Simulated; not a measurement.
Input

```
crystal:
  lattice:
    - [3.063173456, 0.0, 0.0]
    - [0.0, 6.1778324077, 0.0]
    - [0.0, 0.0, 3.0631313485]
  atoms:
    - { symbol: In, position: [0.0, 0.0, 0.1241832772] }
    - { symbol: Sb, position: [0.0, 0.5, 0.1743470036] }
basis:
  ecutwfc: 420
kpoints:
  mp_grid: { grid: [14, 8, 14] }
hamiltonian:
  xc: pbe
  pseudopotentials: { kind: paw, paw: { folder: soft_1 } }
scf:
  occupations: { method: gaussian, width: 0.15 }
output:
  forces: true
  stress: true
  eigenvalues: true
  write_density: true
  write_potential: true
  elf: true
  volumetric_format: npy
```

Run with:

```sh
dft run input.yaml --threads 2 --pin off --max-ram 4096MiB --backend cpu --events-out ev --progress --plain --runs-dir out
```

Below, planes, directions and counts refer to the conventional cell (a = 3.06 Å, b = 6.18 Å, c = 3.06 Å, α = 90.00°, β = 90.00°, γ = 90.00°).

Space group Pmm2; a point of a scan over the structure, not its minimum; a structure from a database of computed crystals, not necessarily the ambient phase; changed on purpose from its base cell (shift of Sb2 along [0 0 1], its symmetry partners moved alike: +0.150 A in the relaxed cell; volume per atom at fixed shape 28.9830); PAW files of the earlier set (soft_1).

The calculation used an electronic-structure code, DFT PBE, scalar-relativistic, plane waves, PAW.

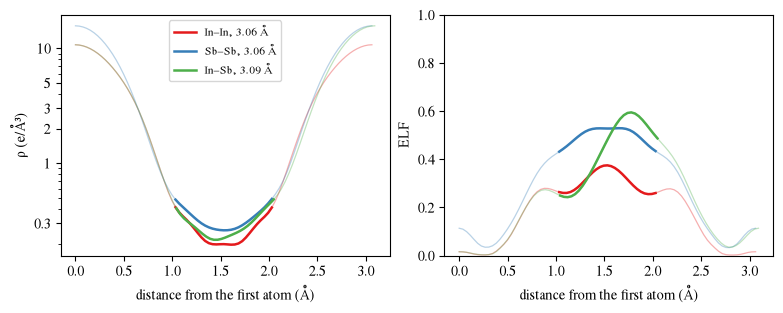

InSb. Valence electron density and ELF along straight lines between neighbouring atoms. Thin, pale parts lie inside the atomic spheres.

The density is the valence pseudo-density of a PAW calculation; it isn't the true density close to the nuclei.

**Compare the contacts.**

In–In (3.06 Å): ρ is about 0.2 e/Å³ halfway; the ELF is about 0.35 at the midpoint; no shared electron pair shows on this line.
Sb–Sb (3.06 Å): the density is about 0.26 e/Å³ at the midpoint; the ELF reaches about 0.55 near the midpoint.
In–Sb (3.09 Å): ρ is about 0.23 e/Å³ halfway; the ELF is about 0.50 at the midpoint.

Timing: the PBE single point behind this (2 atoms in its input) took 24 s (wall time) on 2 threads of Arm Neoverse V1, with a peak memory of 0.58 GiB. The host was shared, and the program was a development build.
